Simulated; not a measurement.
# Magnetic order in a calculation of GdPt₂Si₂

GdPt₂Si₂ in the tetragonal space group I4/mmm. Collinear spins, LDA+U. Red arrows stand for moments up, blue ones for moments down; the arrows' direction in space is only a way to draw them. Other atoms are drawn small. Thin lines mark a cell that repeats in the calculation.

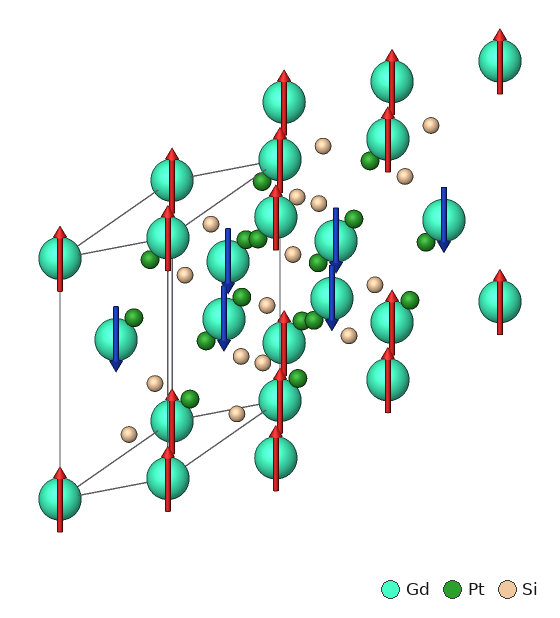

The Gd atoms carry 7.10 μB each, as the program attributes them to the atoms. Counted once each, as many moments point up as down, so the order is antiferromagnetic; the picture shows some atoms more than once. Seen from any one Gd atom, of the 4 Gd at 4.25 Å, 2 are parallel and 2 antiparallel; of the 8 Gd at 5.86 Å, 4 are parallel and 4 antiparallel; all four Gd at 6.01 Å are antiparallel. Whether this order is the lowest in energy takes runs of other orders to tell.

Measured cost: 3.1 min on 4 threads of Arm Neoverse V1, shared host (SCF, LDA+U, spin-polarised, GdSi2Pt2, 10 atoms, k-mesh 12×6×12, cutoff 420 eV).
